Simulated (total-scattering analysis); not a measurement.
# Heating rock-salt LiCl: energy and volume

512 atoms of rock-salt LiCl were heated step by step at zero pressure. The method: classical molecular dynamics, Lennard-Jones and Coulomb ion parameters for SPC/E (Joung and Cheatham, J. Phys. Chem. B 112, 9020 (2008)), full charges. Each point is an average over 5.2 ps; the energy holds the mean potential energy and 3/2 kT of motion. The run at 1100 K is left out, neither a sound crystal nor a full liquid.

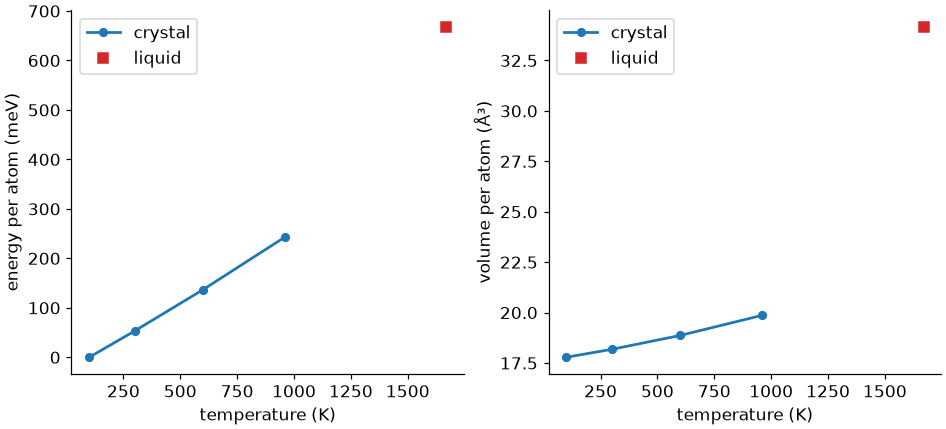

In the crystal the energy rises in a nearly straight line. Up to 600 K its slope is 3.18 k per atom (k is Boltzmann's constant). Classical mechanics gives 3 k for atoms on harmonic springs, half in motion and half in the springs: the rule of Dulong and Petit. The small difference comes from forces that aren't quite harmonic. Quantum effects, which this run leaves out, would lower it at low temperature. The volume per atom grows with it. A straight line up to 600 K means a linear expansion coefficient of 40 × 10⁻⁶ per K (a third of the relative slope of the volume). That is this potential's value, not a measured one. The crystal still holds at 960 K, and the run at 1670 K is liquid. The melting point can't be read off from that: a small perfect crystal without a surface overheats, so it may even lie below 960 K.

| T (K) | state | energy from the first point (meV/atom) | volume (Å³/atom) |
| --- | --- | --- | --- |
| 100 | crystal | 0.0 | 17.784 |
| 300 | crystal | 53.3 | 18.179 |
| 600 | crystal | 136.6 | 18.864 |
| 960 | crystal | 243.0 | 19.861 |
| 1670 | liquid | 668.3 | 34.176 |

Unless a measurement is named, the values are calculated.

The run (LAMMPS, dynamics of 58122 steps in all, LiCl, 512 atoms) took 82 s on 1 thread of Arm Neoverse V2, shared host.
